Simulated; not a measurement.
**Ge2Sb2Te5: single-point calculation**

- system: Ge2Sb2Te5 (Cm, 9 atoms in the cell)
- method: DFT PBE, scalar-relativistic, plane waves, PAW, no spin polarisation

The structure derives from a Materials Project entry. It belongs to a series of runs on one base structure; here: structure listed in a database for this formula (Cm, No. 8). Figures and captions count atoms from 1; the log counts them from 0 in places.

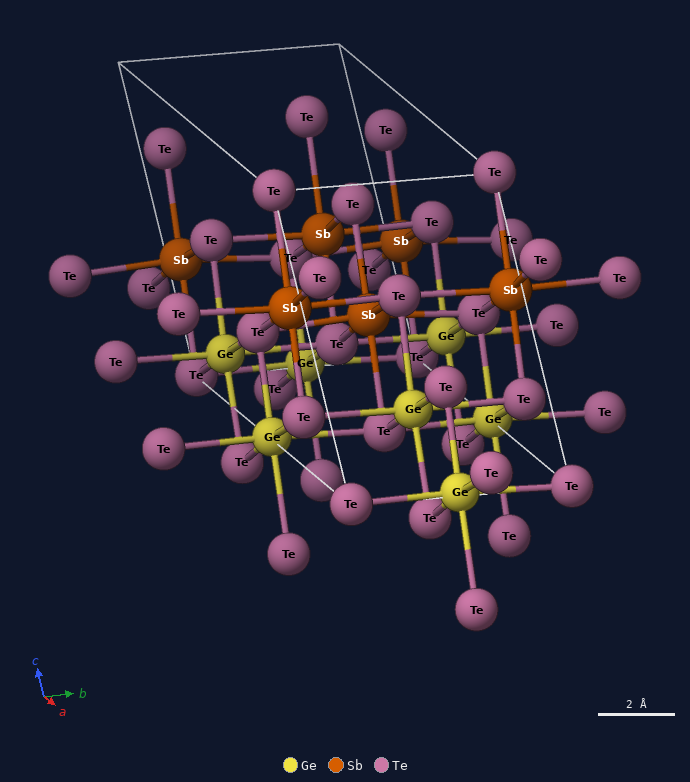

Figure 1. The structure (ball-and-stick view of the cell 2 times as large as that of the calculation, set on its symmetry axes, seen slightly off an axis; bonded neighbours outside the cell are drawn too).

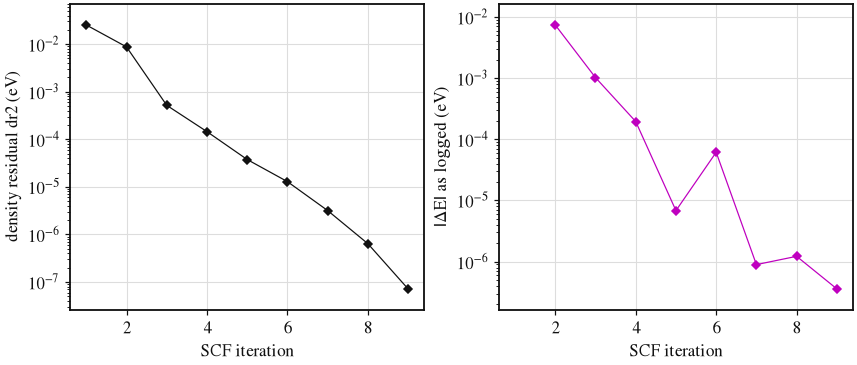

Figure 2. Convergence of the self-consistent field: density residual dr2 and size of the energy change against the SCF iteration. The residual falls at every step.

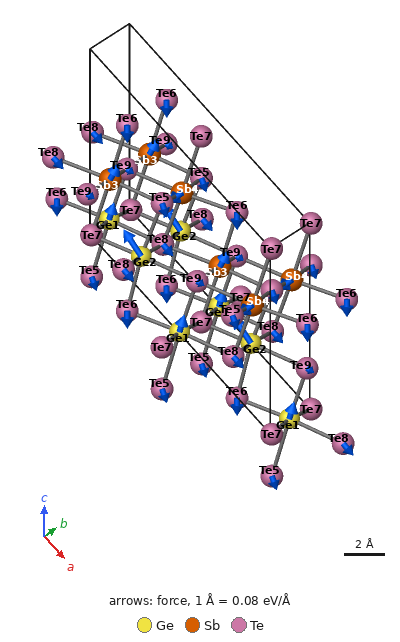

Figure 3. Forces on the atoms as blue arrows (ball-and-stick view of the cell 2 times as large as that of the calculation, set on its symmetry axes, seen slightly off an axis; bonded neighbours outside the cell are drawn too; atoms are numbered from 1 in the order of the input). The largest act on Ge2 (0.13 eV/Å); Sb3, Sb4 (0.08 eV/Å); Ge1 (0.08 eV/Å); Te6 (0.07 eV/Å), among others. The geometry is not a stationary point of this energy.

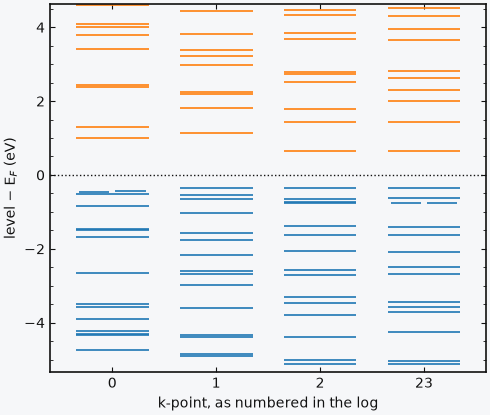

Figure 4. Kohn–Sham levels near the Fermi level (dotted) at the few k-points that the log prints; levels within 0.02 eV of each other stand side by side. Among these points the highest filled and lowest empty levels are 0.98 eV apart; the gap on the full mesh, 0.06 eV, has an edge at a point that isn't printed.

The input and output of the run follow.

The input:
```yaml
crystal:
  lattice:
    - [6.839136, -3.066006, 0.0]
    - [6.839136, 3.066006, 0.0]
    - [-6.830977, 0.0, 6.847609]
  atoms:
    - { symbol: Ge, position: [0.497343, 0.497343, 0.011044] }
    - { symbol: Ge, position: [0.284287, 0.284287, 0.18783] }
    - { symbol: Sb, position: [0.11187, 0.11187, 0.417352] }
    - { symbol: Sb, position: [0.901708, 0.901708, 0.587873] }
    - { symbol: Te, position: [0.399959, 0.399959, 0.597118] }
    - { symbol: Te, position: [0.206519, 0.206519, 0.809803] }
    - { symbol: Te, position: [0.008324, 0.008324, 0.006435] }
    - { symbol: Te, position: [0.795288, 0.795288, 0.196112] }
    - { symbol: Te, position: [0.594702, 0.594702, 0.386433] }
basis:
  ecutwfc: 420
kpoints:
  mp_grid: { grid: [4, 4, 4] }
hamiltonian:
  xc: pbe
scf:
  occupations: { method: gaussian, width: 0.1 }
  lower_state_search: "off"
output:
  forces: true
  stress: true
  eigenvalues: true
```

Command:
```bash
dft run input.yaml --threads 4 --pin off --max-ram 10240MiB --backend cpu --events-out ev --progress --plain --runs-dir out
```

The program's output:
```
Engine: dft, x86_64-unknown-linux-gnu
Pseudopotentials: kind: paw
Pseudopotential: Ge, paw, valence charge 14, recommended cutoff 420 eV (normal), Ge.paw
Pseudopotential: Sb, paw, valence charge 15, recommended cutoff 420 eV (normal), Sb.paw
Pseudopotential: Te, paw, valence charge 16, recommended cutoff 420 eV (normal), Te.paw
Functional definition: PBE
  parameter kappa = 0.804
  parameter beta = 0.06672455060314922
  exchange = pbe_x(kappa = kappa, mu = beta*pi^2/3)
  correlation = pbe_c(beta = beta)
Crystal: 9 atoms, lattice volume = 287.173 Å³
Basis set: ecut = 420 eV, 5631 PW (Γ), exchange–correlation on 108×108×144 points (8 copies of the dense FFT grid, shifted against one another)
Bands: 83, of which v1, the nominal top of the filled ones, is band 69 counted from 1 (68 counted from 0)
Symmetry: 2 space group operations
Space group: Cm (ITA 8), of the structure as read, at distance tolerance 6.6e-5 Å
k-points: 24 of 64 (time reversal used)
Non-local potential: Ge, projectors of the file, l = 0: 2, l = 1: 2, l = 2: 3, l = 3: 1
Non-local potential: Sb, projectors of the file, l = 0: 2, l = 1: 2, l = 2: 2, l = 3: 2
Non-local potential: Te, projectors of the file, l = 0: 2, l = 1: 2, l = 2: 2, l = 3: 2
PAW form: soft (Blöchl's): semilocal exchange-correlation on the pseudo side does not see the compensation charge
PAW one-centre angular grid: Ge, 590 points (default); XC on 64 Gauss nodes
PAW one-centre angular grid: Sb, 590 points (default); XC on 64 Gauss nodes
PAW one-centre angular grid: Te, 590 points (default); XC on 64 Gauss nodes
Initial density: superposition of atomic densities (neutral atoms: chi_scale 0, normalization atom), corrected by the library's trained network
Initial wavefunctions: pseudopotential atomic-orbital guess
Functional: x = pbe(κ = 0.804, μ = 0.2195149727645171), c = pbe(β = 0.06672455060314922)
SCF iter   1: F=—  HF=-56459.273270 eV  |F-HF|=—  |Δ(HF+E_count)|=         —  Δρ=1.74e-3  dr2=2.53e-2  ethr=1.77e-3  ⟨swp⟩=7.0  Hψ=7741  notcnv=0  defer=11
preconditioner: auto → Kerker (q_TF=auto, 2.415 Å⁻¹)  [metal: Δε(μ)=0.090 eV  Ē_g=8.193 eV  σ=0.100 eV  W_gap=0.47  n_scr=62 (ndim 8)  ℏωp=15.2 eV  f_vac=0.052  D(μ)=0.93/eV (n_scr^D=0)]
SCF iter   2: F=—  HF=-56459.265884 eV  |F-HF|=—  |Δ(HF+E_count)|=   7.39e-3  Δρ=1.02e-3  dr2=8.76e-3  ethr=1.84e-5  ⟨swp⟩=2.0  Hψ=2881  notcnv=0  defer=17
SCF iter   3: F=—  HF=-56459.264866 eV  |F-HF|=—  |Δ(HF+E_count)|=   1.02e-3  Δρ=3.42e-4  dr2=5.18e-4  ethr=6.35e-6  ⟨swp⟩=2.0  Hψ=2280  notcnv=0  defer=17
SCF iter   4: F=—  HF=-56459.264670 eV  |F-HF|=—  |Δ(HF+E_count)|=   1.95e-4  Δρ=1.67e-4  dr2=1.45e-4  ethr=3.75e-7  ⟨swp⟩=2.0  Hψ=2877  notcnv=0  defer=17
SCF iter   5: F=—  HF=-56459.264664 eV  |F-HF|=—  |Δ(HF+E_count)|=   6.82e-6  Δρ=7.86e-5  dr2=3.76e-5  ethr=1.05e-7  ⟨swp⟩=2.0  Hψ=3480  notcnv=0  defer=17
SCF iter   6: F=—  HF=-56459.264725 eV  |F-HF|=—  |Δ(HF+E_count)|=   6.13e-5  Δρ=4.29e-5  dr2=1.29e-5  ethr=2.73e-8  ⟨swp⟩=2.0  Hψ=2639  notcnv=0  defer=17
SCF iter   7: F=—  HF=-56459.264726 eV  |F-HF|=—  |Δ(HF+E_count)|=   8.93e-7  Δρ=1.58e-5  dr2=3.18e-6  ethr=9.33e-9  ⟨swp⟩=3.0  Hψ=3515  notcnv=0  defer=17
SCF iter   8: F=—  HF=-56459.264727 eV  |F-HF|=—  |Δ(HF+E_count)|=   1.22e-6  Δρ=8.11e-6  dr2=6.40e-7  ethr=2.30e-9  ⟨swp⟩=2.0  Hψ=2269  notcnv=0  defer=17
SCF iter   9: F=-56459.264727 eV  HF=-56459.264727 eV  |F-HF|=1.58e-8  |Δ(HF+E_count)|=   3.58e-7  Δρ=3.28e-6  dr2=7.17e-8  ethr=7.25e-11  ⟨swp⟩=9.2  Hψ=9741  notcnv=0
SCF 1 converged in 9 iterations: F = -56459.264727 eV  dr2 = 7.17e-8
  greatest PAW one-centre occupation: 0.998 electrons in one spin orbital (limit 2), on the Ge atom at site 0 (counted from 0), in its partial waves of l = 2
SCF converged after 9 iterations
Free energy (F): -56459.264727 eV
Harris-Foulkes:  -56459.264727 eV  (|F-HF|=1.58e-8)
Internal energy: -56459.258713 eV  (E = F + TS)
E sigma→0 (E₀):  -56459.261720 eV
Entropy (-TS):   -0.006015 eV (-0.668 meV/atom)
Fermi energy:    8.085372 eV
--- Per-component energies (eV) ---
  E_band       = -2036.801210
  E_kinetic    = 1529.452347
  E_local      = -15141.854805  (includes V_loc(G=0)·N_el)
  E_nonlocal   = -1.272021
  E_hartree    = 7952.980341
  E_xc         = -1046.477096
  E_vxc        = -837.724987  (∫ρ·V_xc dr)
  E_paw        = -36489.504181  (= ΣΔE_a)
  E_vpaw       = -3491.358656  (= ΣTr[D̂ρ^β])
  E_aug_tail   = -0.000378  (compensation charges beyond the density's cutoff)
  E_ewald      = -13262.582920
  E_smearing   = -0.006015  (= −TS)
  E_closure    = 0.000000  (closes the sum)
  Σ components = -56459.264727   (vs F -56459.264727, Δ=0.00e0)
--- Forces (eV/Å), atoms counted from 1 ---
  atom   1  Ge    -0.03669910     0.00000000     0.06636375
  atom   2  Ge    -0.13064108     0.00000000     0.02147990
  atom   3  Sb    -0.02153154     0.00000000     0.07668526
  atom   4  Sb    -0.00998800     0.00000000    -0.07845897
  atom   5  Te     0.05529930     0.00000000    -0.02597310
  atom   6  Te     0.05288440     0.00000000    -0.05244485
  atom   7  Te    -0.00772950     0.00000000    -0.01635453
  atom   8  Te     0.06472917     0.00000000    -0.00149669
  atom   9  Te     0.03367218     0.00000000     0.01019565
  max |Σ_I F_I| component: 4.17e-6 eV/Å
--- Stress (GPa, compression-positive) ---
        0.030414       0.000000      -0.059212
        0.000000      -0.259548       0.000000
       -0.059212       0.000000      -0.109116
  P = ⅓ Tr σ = -0.1128 GPa (-1.128 kbar)
--- Band table (eV; the first three rows and the last of 24) ---
  k-point 0: bands = ["-28.6541", "-28.6398", "-28.6144", "-28.5941", "-28.5798", "-28.5682", "-28.5670", "-28.5545", "-28.5278", "-28.5244", "-28.5097", "-28.5066", "-28.5056", "-28.5054", "-28.5024", "-28.4299", "-28.4275", "-28.4018", "-28.3986", "-28.3946", "-28.2307", "-28.2262", "-28.0695", "-28.0665", "-28.0195", "-21.3245", "-21.3203", "-21.3202", "-21.3137", "-21.3120", "-21.3089", "-21.3061", "-21.3052", "-21.3016", "-21.3000", "-16.5910", "-16.5892", "-16.5855", "-16.5825", "-16.5751", "-16.5717", "-16.5680", "-16.5666", "-16.5639", "-16.5610", "-4.6157", "-2.8275", "-2.7080", "-2.5712", "-2.3249", "-0.9545", "-0.4247", "0.1923", "2.2246", "3.3477", "3.7628", "3.7890", "3.8527", "4.1946", "4.4978", "4.5790", "5.4204", "6.4019", "6.5889", "6.6224", "7.2428", "7.5569", "7.6300", "7.6402", "9.0916", "9.3878", "10.4769", "10.5182", "11.5023", "11.8729", "12.0970", "12.1838", "12.7016", "12.8233", "12.8770", "12.9630", "13.2361", "13.2958"]
  k-point 1: bands = ["-28.6541", "-28.6398", "-28.6144", "-28.5941", "-28.5798", "-28.5682", "-28.5670", "-28.5545", "-28.5278", "-28.5244", "-28.5097", "-28.5066", "-28.5056", "-28.5054", "-28.5024", "-28.4299", "-28.4275", "-28.4017", "-28.3986", "-28.3946", "-28.2307", "-28.2262", "-28.0695", "-28.0665", "-28.0195", "-21.3245", "-21.3203", "-21.3203", "-21.3137", "-21.3120", "-21.3089", "-21.3061", "-21.3052", "-21.3016", "-21.3000", "-16.5910", "-16.5892", "-16.5855", "-16.5825", "-16.5751", "-16.5717", "-16.5680", "-16.5666", "-16.5639", "-16.5610", "-4.4839", "-3.2164", "-2.7415", "-2.5333", "-2.3178", "-0.8714", "-0.1155", "0.3915", "1.9458", "3.1893", "3.2380", "3.7003", "3.7526", "4.4811", "5.0919", "5.4161", "5.4974", "5.9126", "6.3324", "6.5214", "7.0450", "7.4364", "7.5453", "7.7380", "9.2341", "9.8866", "10.2722", "10.3187", "11.0532", "11.3010", "11.4636", "11.9107", "12.5394", "12.7466", "12.9736", "13.1105", "13.1125", "13.5746"]
  k-point 2: bands = ["-28.6541", "-28.6398", "-28.6144", "-28.5941", "-28.5798", "-28.5682", "-28.5670", "-28.5545", "-28.5278", "-28.5244", "-28.5097", "-28.5066", "-28.5056", "-28.5054", "-28.5024", "-28.4299", "-28.4275", "-28.4017", "-28.3986", "-28.3946", "-28.2307", "-28.2262", "-28.0695", "-28.0665", "-28.0195", "-21.3245", "-21.3203", "-21.3203", "-21.3137", "-21.3120", "-21.3089", "-21.3061", "-21.3052", "-21.3016", "-21.3000", "-16.5910", "-16.5892", "-16.5855", "-16.5825", "-16.5751", "-16.5717", "-16.5680", "-16.5666", "-16.5639", "-16.5610", "-4.2655", "-3.6266", "-2.7258", "-2.5219", "-2.3621", "-0.7974", "0.1560", "0.7742", "1.4397", "2.9676", "3.0808", "3.7072", "4.2794", "4.6095", "4.7805", "5.3719", "5.5221", "6.0259", "6.4499", "6.7103", "7.3263", "7.3468", "7.4278", "7.7438", "8.7412", "9.5098", "9.8853", "10.5968", "10.8179", "10.8867", "11.7797", "11.9259", "12.4154", "12.5529", "12.7887", "13.1253", "13.1538", "13.4461"]
  k-point 23: bands = ["-28.6541", "-28.6398", "-28.6144", "-28.5941", "-28.5798", "-28.5682", "-28.5670", "-28.5545", "-28.5278", "-28.5244", "-28.5098", "-28.5066", "-28.5056", "-28.5054", "-28.5023", "-28.4299", "-28.4275", "-28.4017", "-28.3986", "-28.3946", "-28.2307", "-28.2262", "-28.0695", "-28.0665", "-28.0195", "-21.3250", "-21.3205", "-21.3197", "-21.3135", "-21.3120", "-21.3089", "-21.3065", "-21.3053", "-21.3013", "-21.2998", "-16.5913", "-16.5890", "-16.5855", "-16.5825", "-16.5751", "-16.5717", "-16.5679", "-16.5666", "-16.5638", "-16.5609", "-4.2206", "-3.7204", "-2.6799", "-2.5138", "-2.3547", "-0.7464", "-0.0060", "0.8870", "1.4249", "2.9723", "3.0359", "3.8348", "4.3691", "4.4973", "4.6329", "5.4140", "5.5913", "6.0057", "6.4661", "6.6747", "7.3246", "7.3361", "7.4651", "7.7365", "8.7208", "9.5296", "10.0971", "10.3787", "10.7144", "10.8959", "11.7486", "12.0354", "12.3957", "12.6000", "12.8237", "13.1089", "13.2111", "13.3906"]
```

Key numbers:

| quantity | value |
| --- | --- |
| outcome | converged |
| space group (tolerance 0.01 Å) | Cm (8) |
| electrons treated | 138 |
| free energy | −56459.2647 eV |
| Fermi energy | 8.085 eV |
| gap on the k-point mesh | 0.06 eV |
| pressure | −0.11 GPa |
| largest force (length of the vector) | 0.132 eV/Å |
| hardware | 4 threads of Intel Xeon (Granite Rapids), 176 GiB of memory available, shared host |
| wall time | 7.3 s (CPU time 27 s) |
| peak memory | 1.1 GiB |
